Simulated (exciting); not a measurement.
# X-ray absorption near the S K edge of BaS, electron and core hole interacting

BaS in the cubic space group Fm3̄m; a = 6.388 Å. The absorbing S atom has six Ba at 3.19 Å as nearest neighbours. The S K edge comes from the Bethe–Salpeter equation on PBE bands in exciting, an all-electron program, with 36 empty bands on 4 × 4 × 4 k-points and a Lorentzian half width of 0.45 eV. The legend names which part of the interaction between the excited electron and the core hole is kept.

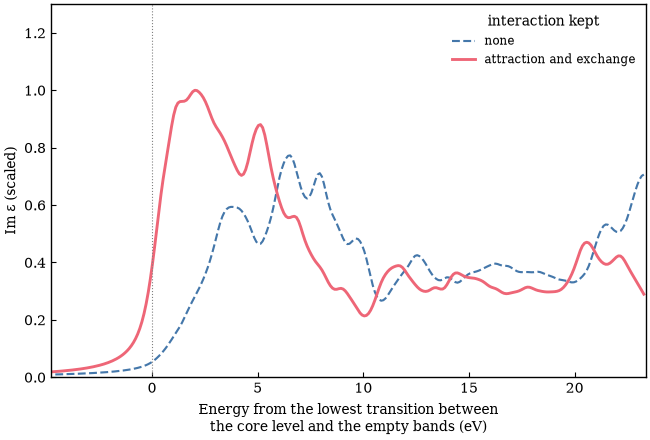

In the range drawn the curve without any interaction is highest at 6.5 eV, the one with the full interaction at 2.1 eV. Of the absorption drawn, the part below 3 eV rises from 7 to 26 %: the attraction between the electron and the hole moves weight down. The first bright line lies 0.2 eV below the plot's zero, too little on such a mesh to tell whether the core hole binds the electron. On 64 k-points such energies aren't converged. Leaving out the exchange part of the interaction changes the curve by at most 1 % of its height. Small wiggles at higher energy come partly from the coarse mesh.

Values given without a source come from calculations.

Measured cost of this study's runs, whether or not they are used above (exciting, PBE, LAPW, BaS, 2 atoms, k-mesh 4×4×4), on shared hosts:

| run | empty bands | hardware | runs | wall time |
| --- | --- | --- | --- | --- |
| SCF | – | 2 MPI ranks of Arm Neoverse V1 | 2 | 20 to 22 s each |
| core-level BSE | 36 | 2 MPI ranks of Arm Neoverse V1 | 1 | 26 min |
| independent-particle core spectrum, from stored matrix elements | 36 | 2 threads of Arm Neoverse V1 | 1 | 3 s |
| core-level BSE without exchange, from stored matrix elements | 36 | 2 threads of Arm Neoverse V1 | 1 | 81 s |

Each time is that of one step. Some steps read the files of earlier runs, which need not all be listed here.
